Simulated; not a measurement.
Run report: ZrSe, single-point calculation

System: ZrSe (slab, 10 atoms in the cell).
Method: DFT PBE, scalar-relativistic, plane waves, PAW, no spin polarisation.

The structure derives from a Materials Project entry. It belongs to a series of runs on one base structure; here: clean surface. Figures and captions count atoms from 1; the log counts them from 0 in places.

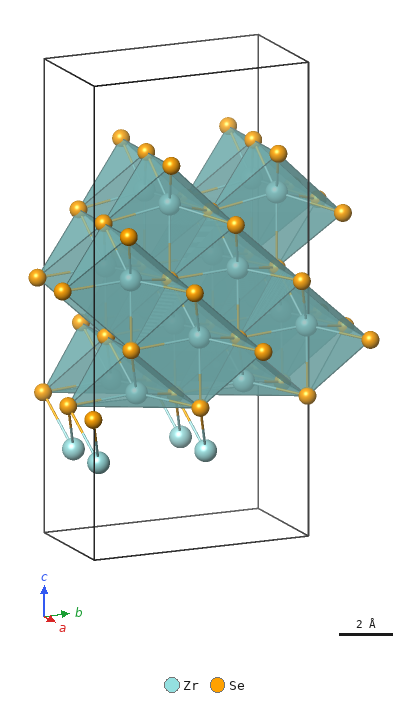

Fig. 1: The structure (polyhedral view of the 2 × 2 repeat of the cell, with the vacuum cut short, seen slightly off an axis; polyhedra are completed across the faces of the cell).

### Input
```yaml
crystal:
  lattice:
    - [3.57758974, 0.0, 0.0]
    - [-1.78879487, 4.77151356, 0.0]
    - [0.0, 0.0, 28.3886263538]
  atoms:
    - { symbol: Zr, position: [0.570271425, 0.14054285, 0.2994156848] }
    - { symbol: Se, position: [0.99594999, 0.99189998, 0.3685826943] }
    - { symbol: Zr, position: [0.2810857, 0.5621714, 0.38241609] }
    - { symbol: Se, position: [0.706764265, 0.41352853, 0.4515830995] }
    - { symbol: Zr, position: [0.991899975, 0.98379995, 0.4654164952] }
    - { symbol: Se, position: [0.4202451895, 0.8399840486, 0.5360574412] }
    - { symbol: Zr, position: [0.7039615995, 0.4083739706, 0.5478060893] }
    - { symbol: Se, position: [0.1434846751, 0.2879567275, 0.6168444962] }
    - { symbol: Zr, position: [0.4193233003, 0.8384562547, 0.6391673652] }
    - { symbol: Se, position: [0.8742759795, 0.7488149225, 0.7016955521] }
basis:
  ecutwfc: 420.0
  fft_grid_basis: typed
kpoints:
  mp_grid: { grid: [18, 12, 1] }
hamiltonian:
  xc: pbe
  pseudopotentials: { kind: paw }
scf:
  occupations: { method: gaussian, width: 0.05 }
output:
  forces: true
  eigenvalues: true
  band_densities:
    - { e_range: [-2.0, -1.0] }
    - { e_range: [-1.0, -0.5] }
    - { e_range: [-0.5, -0.25] }
    - { e_range: [-0.25, 0.0] }
    - { e_range: [0.0, 0.25] }
    - { e_range: [0.25, 0.5] }
    - { e_range: [0.5, 1.0] }
    - { e_range: [1.0, 1.5] }
  band_residual_tolerance: 1.0e-05
  write_potential: true
  elf: true
  write_density: true
  volumetric_format: npy
efield:
  axis: 3
  dipole_correction: true
  ramp_width: 0.04
checkpoint:
  read: start.run
  write: ck
  compress: false
  write_wavefunctions: false
  write_every: 100000
```

Command:
```bash
dft run input.yaml --threads 2 --pin off --max-ram 4423MiB --backend cpu --events-out ev --progress --plain --runs-dir out
```

### The program's output
```
Engine: dft, x86_64-unknown-linux-gnu
Pseudopotentials: kind: paw
Pseudopotential: Zr, paw, valence charge 12, recommended cutoff 420 eV (normal), Zr.paw
Pseudopotential: Se, paw, valence charge 16, recommended cutoff 420 eV (normal), Se.paw
Functional definition: PBE
  parameter kappa = 0.804
  parameter beta = 0.06672455060314922
  exchange = pbe_x(kappa = kappa, mu = beta*pi^2/3)
  correlation = pbe_c(beta = beta)
Crystal: 10 atoms, lattice volume = 484.609 Å³
Basis set: ecut = 420 eV, 9397 PW (Γ), exchange–correlation on 48×72×384 points (8 copies of the dense FFT grid, shifted against one another)
Bands: 84, of which v1, the nominal top of the filled ones, is band 70 counted from 1 (69 counted from 0)
Symmetry: 1 space group operations
Space group: P1 (ITA 1), of the structure as read, at distance tolerance 7.9e-5 Å
k-points: 110 of 216 (time reversal used)
Non-local potential: Zr, projectors of the file, l = 0: 3, l = 1: 2, l = 2: 2, l = 3: 2
Non-local potential: Se, projectors of the file, l = 0: 2, l = 1: 2, l = 2: 3, l = 3: 1
PAW form: soft (Blöchl's): semilocal exchange-correlation on the pseudo side does not see the compensation charge
PAW one-centre angular grid: Zr, 590 points (default); XC on 64 Gauss nodes
PAW one-centre angular grid: Se, 590 points (default); XC on 64 Gauss nodes
Initial density: read from a saved state, or passed on in memory by an earlier SCF of this step, an earlier step, the calling program or the single point that the run made first
Stability of the state it starts from, as read at its close in the unpolarized treatment: not read negative (Ritz values of 1 − χ₀K, real part plus size of imaginary part, from 0.97 to 1.1, by its mixing steps under no symmetry)
Initial wavefunctions: pseudopotential atomic-orbital guess
Functional: x = pbe(κ = 0.804, μ = 0.2195149727645171), c = pbe(β = 0.06672455060314922)
iter 1 solved again at ethr=9.06e-6 eV; its pass at ethr=3.10e-3 eV (dr2=1.27e-2 eV) is discarded
SCF iter   1: F=—  HF=-48273.597912 eV  |F-HF|=—  |Δ(HF+E_count)|=         —  Δρ=4.02e-4  dr2=1.85e-2  ethr=9.06e-6  p=-0.212 e·Å  D=-7.91e-2 V/Å  ΔV_dip=2.25 eV  dr2_dipole=1.21e-2  V_vac-E_F(+/−)=5.44/3.19 eV  ⟨swp⟩=3.0  Hψ=54773  notcnv=0
efield: sawtooth ramp at fractional position 0.9800 (handed on by an earlier solve), width 0.0400; the density the first Hamiltonian is built on has a dipole p = -0.212 e·Å; the dipole correction subtracts the counter field D = -7.91e-2 V/Å, which shifts the + side's vacuum level by +2.25 eV against the − side's; the planar-averaged density in the ramp window peaks in size at 4.3e-6 e/Å³
eigensolver tolerance schedule calibrated: the retry pair's looser diagonalisation under-reported the residual by θ = 0.31 (0.12/decade); ethr = c·dr2/N_el runs at the constant in force after the calibration composes with the one it found (an armed cap, an earlier calibration), c = 6.5e-2
preconditioner: auto → LDOS  [metal: Δε(μ)=0.010 eV  Ē_g=6.924 eV  σ=0.050 eV  W_gap=0.11  n_scr=98 (ndim 8)  ℏωp=11.9 eV  f_vac=0.503  D(μ)=6.19/eV (n_scr^D=26)  β→1.0]
SCF iter   2: F=—  HF=-48273.597465 eV  |F-HF|=—  |Δ(HF+E_count)|=   4.48e-4  Δρ=1.43e-4  dr2=3.43e-4  ethr=8.56e-6  p=-0.215 e·Å  D=-8.04e-2 V/Å  ΔV_dip=2.28 eV  dr2_dipole=1.86e-8  V_vac-E_F(+/−)=5.46/3.18 eV  ⟨swp⟩=1.0  Hψ=9240  notcnv=0
SCF iter   3: F=—  HF=-48273.597475 eV  |F-HF|=—  |Δ(HF+E_count)|=   9.88e-6  Δρ=8.45e-5  dr2=2.21e-4  ethr=1.58e-7  p=-0.215 e·Å  D=-8.04e-2 V/Å  ΔV_dip=2.28 eV  dr2_dipole=9.04e-7  V_vac-E_F(+/−)=5.47/3.18 eV  ⟨swp⟩=2.2  Hψ=12190  notcnv=0
SCF iter   4: F=—  HF=-48273.597461 eV  |F-HF|=—  |Δ(HF+E_count)|=   1.35e-5  Δρ=2.73e-5  dr2=1.35e-5  ethr=1.02e-7  p=-0.215 e·Å  D=-8.04e-2 V/Å  ΔV_dip=2.28 eV  dr2_dipole=1.55e-6  V_vac-E_F(+/−)=5.47/3.18 eV  ⟨swp⟩=2.0  Hψ=11438  notcnv=0
SCF iter   5: F=—  HF=-48273.597680 eV  |F-HF|=—  |Δ(HF+E_count)|=   2.19e-4  Δρ=1.34e-5  dr2=4.82e-6  ethr=6.26e-9  p=-0.215 e·Å  D=-8.04e-2 V/Å  ΔV_dip=2.28 eV  dr2_dipole=3.97e-7  V_vac-E_F(+/−)=5.47/3.18 eV  ⟨swp⟩=2.0  Hψ=11488  notcnv=0
SCF iter   6: F=—  HF=-48273.597680 eV  |F-HF|=—  |Δ(HF+E_count)|=   1.05e-7  Δρ=7.52e-6  dr2=1.22e-6  ethr=2.23e-9  p=-0.215 e·Å  D=-8.04e-2 V/Å  ΔV_dip=2.28 eV  dr2_dipole=9.82e-8  V_vac-E_F(+/−)=5.47/3.18 eV  ⟨swp⟩=2.0  Hψ=10991  notcnv=0
SCF iter   7: F=-48273.597680 eV  HF=-48273.597680 eV  |F-HF|=4.63e-8  |Δ(HF+E_count)|=   1.59e-7  Δρ=2.23e-6  dr2=9.32e-8  ethr=4.63e-11  p=-0.215 e·Å  D=-8.04e-2 V/Å  ΔV_dip=2.28 eV  dr2_dipole=7.60e-10  V_vac-E_F(+/−)=5.47/3.18 eV  ⟨swp⟩=17.6  Hψ=78409  notcnv=0
SCF 1 converged in 7 iterations: F = -48273.597680 eV  dr2 = 9.32e-8
  greatest PAW one-centre occupation: 1.000 electrons in one spin orbital (limit 2), on the Se atom at site 1 (counted from 0), in its partial waves of l = 2
NSCF: frozen V_eff on 58 k-points
efield: sawtooth ramp at fractional position 0.9800 (kept from the solve that this one continues, or follows in the run), width 0.0400; the density the first Hamiltonian is built on has a dipole p = -0.215 e·Å; the dipole correction subtracts the counter field D = -8.04e-2 V/Å, which shifts the + side's vacuum level by +2.28 eV against the − side's; the planar-averaged density in the ramp window peaks in size at 4.3e-6 e/Å³
WARN: The output density's exchange-correlation potential varies sharply where the density is thin. Do not read a vacuum level from v_tot or v_xc, or from such a field of the output density. On a cell that repeats whose density bears no net charge and no dipole along the vacuum's axis use v_es (v_loc + v_h of the components); under efield.dipole_correction with no amplitude use v_es + v_field, which holds any external_charges[].barrier, or the levels of the report's work_function block, which leave it out; under a non-zero efield.amplitude the vacuum is tilted and has no level; on a cell that repeats and bears such a dipole with no correction it is tilted too, and efield.dipole_correction with no amplitude gives each side of its ramp a level where efield: is served; in a cell that repeats whose density bears a net charge (total_charge, or a fill off its count) it is curved and has none; of a slab under crystal.periodic whose density bears no net charge use v_es, which has a level on each side, short of where the two are joined; of another it falls or rises all the way out and has none; of a slab beside external_charges read slab_vacuum_level instead, which it has where they leave it neutral. The grid or the basis barely resolves most such structure, and the values can differ between equally converged runs; as a rule a tighter scf.convergence.dr2_threshold does not remove it. Where the density itself ripples (under the LDA too) a higher basis.ecutwfc lessens it. The files hold the spikes' plane waves up to the density's cutoff. Files: v_tot_of_output_density and the like, and their columns of v_z.tsv (output.write_potential); v_xc_of_output_density and the like, and their columns of v_comp_z.tsv (output.write_potential_components). Measured: with its Gaussian average of σ = 0.25 Å subtracted twice, the exchange-correlation potential is over 0.1 eV at 54 of the grid points where the equally averaged density (valence and model cores) is under 1e-3 e/Å³, and 0.237 eV at the most among them, at an averaged density of 1.0e-3 e/Å³. The input density's (outcome.potential() and, of a run that writes arrays, v_tot and v_xc) is over 0.1 eV, so measured, at 54 points of its own thin density, 0.238 eV at the most. See output.write_potential in the manual, Limitations
SCF converged after 7 iterations
Free energy (F): -48273.597680 eV
Harris-Foulkes:  -48273.597680 eV  (|F-HF|=4.63e-8)
Internal energy: -48273.589681 eV  (E = F + TS)
E sigma→0 (E₀):  -48273.593680 eV
Entropy (-TS):   -0.007999 eV (-0.800 meV/atom)
Fermi energy:    3.492429 eV
Dipole field:    D = -0.080413 V/Å  (p = -0.215356 e·Å, saw-weighted, corrected)
Work function:   Φ+ = 5.4674 eV   Φ− = 3.1846 eV
Levels:          The Fermi level and band energies are counted from a zero that moves with the ramp; work functions are not
--- Per-component energies (eV) ---
  E_band       = -3506.868403
  E_kinetic    = 2258.415020
  E_local      = -175496.545998  (includes V_loc(G=0)·N_el)
  E_nonlocal   = -2578.984727
  E_hartree    = 86531.396050
  E_xc         = -1330.709908
  E_vxc        = -1447.833311  (∫ρ·V_xc dr)
  E_paw        = -24326.791169  (= ΣΔE_a)
  E_vpaw       = 693.351526  (= ΣTr[D̂ρ^β])
  E_aug_tail   = -0.002863  (compensation charges beyond the density's cutoff)
  E_efield     = 0.008659  (sawtooth field / dipole correction)
  E_vefield    = 1.859269  (∫n·V_field dr)
  E_ewald      = 66669.625254
  E_smearing   = -0.007999  (= −TS)
  E_closure    = -0.000000  (closes the sum)
  Σ components = -48273.597680   (vs F -48273.597680, Δ=0.00e0)
--- Forces (eV/Å), atoms counted from 1 ---
  atom   1  Zr     0.00006923     0.23207169     0.98544239
  atom   2  Se    -0.00017472     0.01753727    -0.42323716
  atom   3  Zr    -0.00001324    -0.28249217    -0.58510650
  atom   4  Se    -0.00022611     0.08863400    -0.00139889
  atom   5  Zr     0.00231195    -0.05049537     0.03763554
  atom   6  Se    -0.01080086     0.03562253     0.02162810
  atom   7  Zr     0.00381265    -0.02072206    -0.04393616
  atom   8  Se     0.00933539    -0.02901579    -0.00382350
  atom   9  Zr    -0.00789126     0.02805189    -0.04110560
  atom  10  Se     0.00357881    -0.01921175     0.05380351
  max |Σ_I F_I| component: 9.83e-5 eV/Å
--- Band table (eV; the first three rows and the last of 110) ---
  k-point 0: bands = ["-46.4389", "-46.0463", "-45.8864", "-45.8638", "-45.8274", "-45.2730", "-45.2724", "-45.2674", "-45.2618", "-45.2614", "-45.2108", "-45.2080", "-45.2064", "-45.1924", "-45.1921", "-45.1043", "-45.1017", "-45.0985", "-45.0882", "-45.0879", "-44.6294", "-44.6281", "-44.6094", "-44.6027", "-44.5954", "-43.3457", "-43.3395", "-43.3310", "-43.3178", "-43.3165", "-24.6245", "-24.3979", "-24.2106", "-24.1943", "-24.1060", "-24.0945", "-24.0205", "-23.9945", "-23.9593", "-23.9275", "-23.8788", "-23.8275", "-23.8052", "-23.7853", "-23.7455", "-11.5262", "-11.0239", "-10.5981", "-10.1976", "-8.6394", "-2.2019", "-2.1524", "-1.5853", "-1.5387", "-0.8713", "-0.7561", "-0.4012", "-0.0932", "0.0439", "0.1235", "0.4218", "0.7678", "0.8543", "1.5605", "1.9160", "1.9952", "2.2313", "2.7176", "2.8188", "2.9406", "3.5869", "3.8959", "4.5433", "4.6517", "4.7292", "5.0524", "5.2127", "5.2677", "5.3234", "5.5762", "5.7499", "6.0272", "6.0558", "6.0752"]
  k-point 1: bands = ["-46.4389", "-46.0463", "-45.8861", "-45.8638", "-45.8274", "-45.2730", "-45.2725", "-45.2674", "-45.2618", "-45.2614", "-45.2108", "-45.2082", "-45.2064", "-45.1923", "-45.1921", "-45.1043", "-45.1017", "-45.0986", "-45.0882", "-45.0879", "-44.6294", "-44.6281", "-44.6094", "-44.6027", "-44.5954", "-43.3457", "-43.3395", "-43.3310", "-43.3178", "-43.3165", "-24.6249", "-24.3981", "-24.2107", "-24.1960", "-24.1104", "-24.0962", "-24.0224", "-23.9912", "-23.9601", "-23.9277", "-23.8778", "-23.8288", "-23.8045", "-23.7842", "-23.7451", "-11.4943", "-10.9997", "-10.5899", "-10.1917", "-8.6428", "-2.2925", "-2.2243", "-1.7190", "-1.4432", "-1.0001", "-0.6397", "-0.3669", "-0.1235", "0.0922", "0.1533", "0.4422", "0.7875", "0.8579", "1.5690", "1.9106", "1.9926", "2.2976", "2.6936", "2.8153", "3.0223", "3.6038", "3.8805", "4.4177", "4.6689", "4.7603", "5.0264", "5.0863", "5.2823", "5.3339", "5.5309", "5.7784", "5.9845", "6.0057", "6.0618"]
  k-point 2: bands = ["-46.4388", "-46.0461", "-45.8853", "-45.8638", "-45.8272", "-45.2730", "-45.2730", "-45.2675", "-45.2616", "-45.2614", "-45.2108", "-45.2085", "-45.2065", "-45.1922", "-45.1921", "-45.1043", "-45.1018", "-45.0990", "-45.0880", "-45.0879", "-44.6294", "-44.6282", "-44.6094", "-44.6027", "-44.5954", "-43.3457", "-43.3395", "-43.3310", "-43.3178", "-43.3165", "-24.6260", "-24.3988", "-24.2109", "-24.2004", "-24.1225", "-24.0996", "-24.0249", "-23.9903", "-23.9575", "-23.9280", "-23.8756", "-23.8321", "-23.8028", "-23.7812", "-23.7442", "-11.4027", "-10.9315", "-10.5707", "-10.1772", "-8.6523", "-2.5289", "-2.3776", "-1.8827", "-1.5001", "-1.0289", "-0.5821", "-0.2670", "-0.2116", "0.2136", "0.2385", "0.4969", "0.8415", "0.8726", "1.6174", "1.9033", "1.9858", "2.4094", "2.6789", "2.8482", "3.1853", "3.6525", "3.8495", "4.2447", "4.5051", "4.8355", "4.9538", "4.9877", "5.2124", "5.3078", "5.4047", "5.6293", "5.8713", "5.8865", "6.1272"]
  k-point 109: bands = ["-46.4281", "-46.0348", "-45.8718", "-45.8556", "-45.8170", "-45.2749", "-45.2704", "-45.2675", "-45.2610", "-45.2601", "-45.2104", "-45.2073", "-45.2066", "-45.1915", "-45.1911", "-45.1031", "-45.1016", "-45.0994", "-45.0876", "-45.0866", "-44.6289", "-44.6276", "-44.6096", "-44.6020", "-44.5950", "-43.3435", "-43.3391", "-43.3312", "-43.3173", "-43.3167", "-24.5970", "-24.3961", "-24.3815", "-24.1807", "-24.1472", "-24.0880", "-24.0692", "-24.0603", "-24.0377", "-23.9801", "-23.9649", "-23.9213", "-23.8708", "-23.8556", "-23.7983", "-10.4912", "-10.4555", "-10.3461", "-9.8312", "-8.3113", "-2.9731", "-2.4148", "-2.2221", "-2.1119", "-1.7444", "-1.5868", "-1.1326", "-0.8368", "-0.6629", "-0.4174", "-0.2207", "0.0300", "0.7058", "1.4731", "1.7661", "2.2974", "2.8809", "2.9071", "3.1458", "3.4231", "3.8140", "4.0783", "4.5473", "4.7647", "4.9752", "5.2534", "5.4468", "5.7453", "5.9927", "6.0821", "6.1523", "6.2556", "6.4373", "6.4895"]
--- Band densities, each state counted as filled ---
  window                                       electrons  max residual (eV)  cut levels
  e_range: [-2, -1]                             5.740741             3.5e-9           0
  e_range: [-1, -0.5]                           3.722222             2.4e-9           0
  e_range: [-0.5, -0.25]                        2.277778             3.5e-9           0
  e_range: [-0.25, 0]                           1.583333             4.2e-9           0
  e_range: [0, 0.25]                            1.935185             4.8e-6           0
  e_range: [0.25, 0.5]                          1.101852             3.5e-6           0
  e_range: [0.5, 1]                             3.601852             3.5e-6           0
  e_range: [1, 1.5]                             5.175926             3.4e-6           0
```

### File band_densities.tsv
```
# window	n_electrons	max_residual_ev	n_cut_levels
# fermi_ev = 3.492429
# range_zeros_ev = 3.492429
# range_zeros_ev: from where a range's energies are measured, in spin up and in spin down where the run solves two channels
e_range_-2_-1	5.740741	3.508e-9	0
e_range_-1_-0.5	3.722222	2.431e-9	0
e_range_-0.5_-0.25	2.277778	3.524e-9	0
e_range_-0.25_0	1.583333	4.219e-9	0
e_range_0_0.25	1.935185	4.826e-6	0
e_range_0.25_0.5	1.101852	3.477e-6	0
e_range_0.5_1	3.601852	3.523e-6	0
e_range_1_1.5	5.175926	3.368e-6	0
```

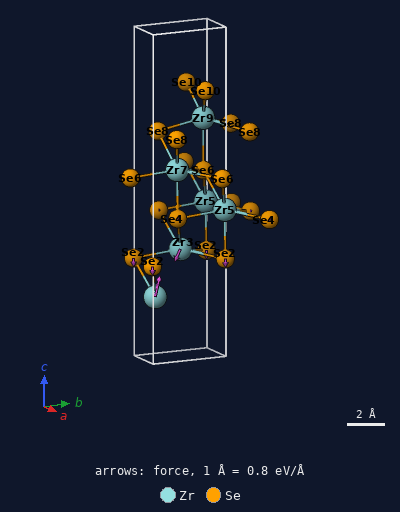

Fig. 2: Forces on the atoms as pink arrows (ball-and-stick view of the cell of the calculation, with the vacuum cut short, seen slightly off an axis; bonded neighbours outside the cell are drawn too; atoms are numbered from 1 in the order of the input); the smallest are left out. The largest act on Zr1 (1.01 eV/Å); Zr3 (0.65 eV/Å); Se2 (0.42 eV/Å). The geometry is not a stationary point of this energy.

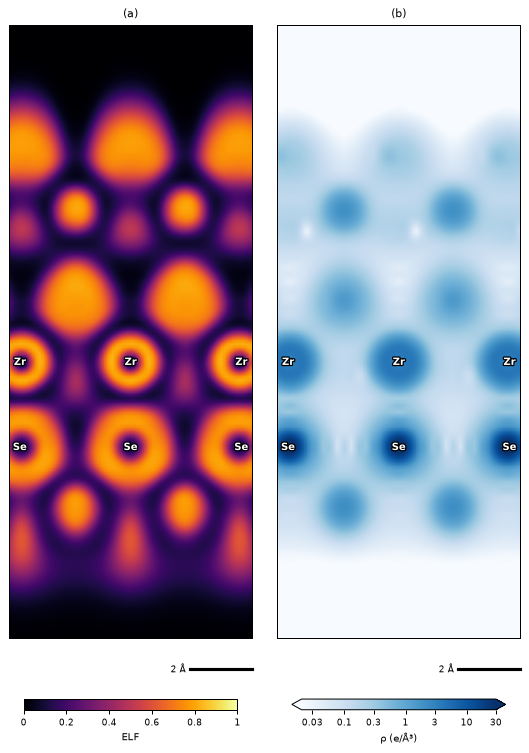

Fig. 3: (a) electron localisation function; (b) valence electron density on the (010) plane of the calculation cell, a cut from vacuum to vacuum. Atoms in the plane: Se and Zr. Zr–Se (2.75 Å): ρ at the midpoint is about 0.42 e/Å³; the ELF is about 0.30 at the midpoint (no shared pair; the contact is polar). The density dies away to nearly zero in the vacuum. The strong features right at Zr lie inside the PAW spheres (semicore, d or f shells) and say nothing about bonding. In a PAW calculation such maps are meaningful between the atoms, not at the nuclei.

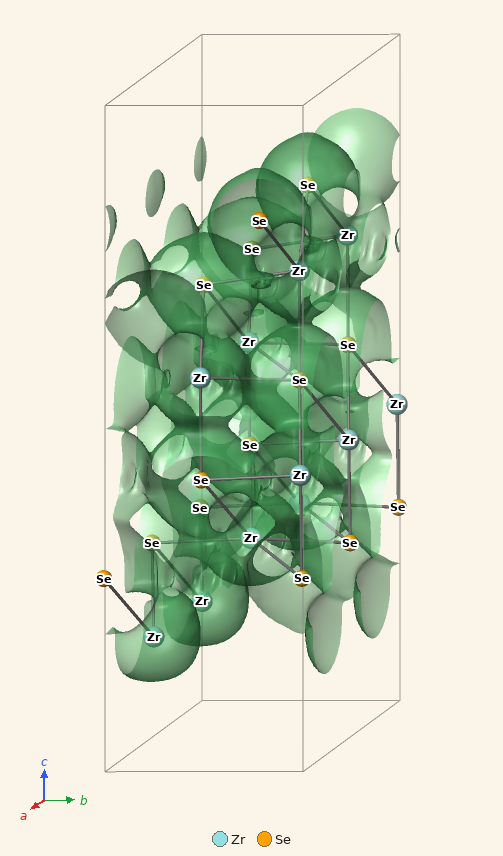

Fig. 4: Isosurface of the valence electron density at 0.2 e/Å³ (green), seen slightly off an axis. Sticks mark near contacts. At this value the density is joined into sheets; it holds about 90 % of the electrons treated as valence (semicore included). On the grid the lowest density along these lines, outside the cores, is 0.51 e/Å³ (Zr–Se, 2.56 Å), 0.35 e/Å³ (Zr–Se, 2.70 Å), 0.3 e/Å³ (Zr–Se, 2.75 Å) and 0.25 e/Å³ (Zr–Se, 2.86 Å).

### Key numbers

```csv
quantity,value
outcome,converged
electrons treated,140
free energy,−48273.5977 eV
"work function, top face",5.47 eV
"work function, bottom face",3.18 eV
Fermi energy,3.492 eV
gap on the k-point mesh,none (metallic)
work function (upper face),5.47 eV
largest force (length of the vector),1.012 eV/Å
hardware,"2 threads of AMD EPYC (Zen 5), 64 GiB of memory available, shared host"
wall time,3 min (CPU time 6.1 min)
peak memory,3 GiB
```

Notes on the run: the exchange-correlation potential is rough where the density is thin.
